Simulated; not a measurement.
# Infrared spectrum of Cs₂Se from first principles

Cs₂Se, cubic, space group Fm3̄m (No. 225), with a = 8.125 Å. The modes were computed with LDA from force constants that density-functional perturbation theory gave on 2 × 2 × 2 wavevectors (a plane-wave cutoff of 420 eV and 10 × 10 × 10 k-points), at the computed lattice constants. Each line is drawn with a width of 4 cm⁻¹, chosen for the plot; the lines are those of transverse modes, and the longitudinal ones of polar modes lie higher.

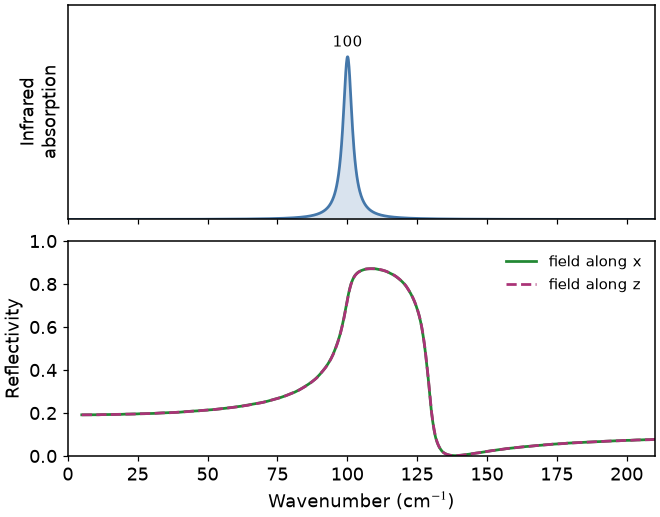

Of the 9 modes at the zone centre three are acoustic. The other 6 lie at two frequencies. Only the mode at 100.1 cm⁻¹ shows in the infrared spectrum. With the field along x more than 80 % of the light is reflected from about 100 to 120 cm⁻¹: the reststrahlen band. The reflectivity treats each mode as an oscillator whose damping is assumed to be 2 % of its frequency.

| frequency (cm⁻¹) | modes | infrared (strongest = 100) |
| --- | --- | --- |
| 61.3 | 3 | 0 |
| 100.1 | 3 | 100 |

Whether Cs₂Se takes this structure at room conditions isn't tested here.

Run time: 7.1 min on 4 threads of Arm Neoverse V2, shared host (DFPT phonons, LDA, Cs2Se, 3 atoms, k-mesh 10×10×10, cutoff 420 eV, q-mesh 2×2×2).
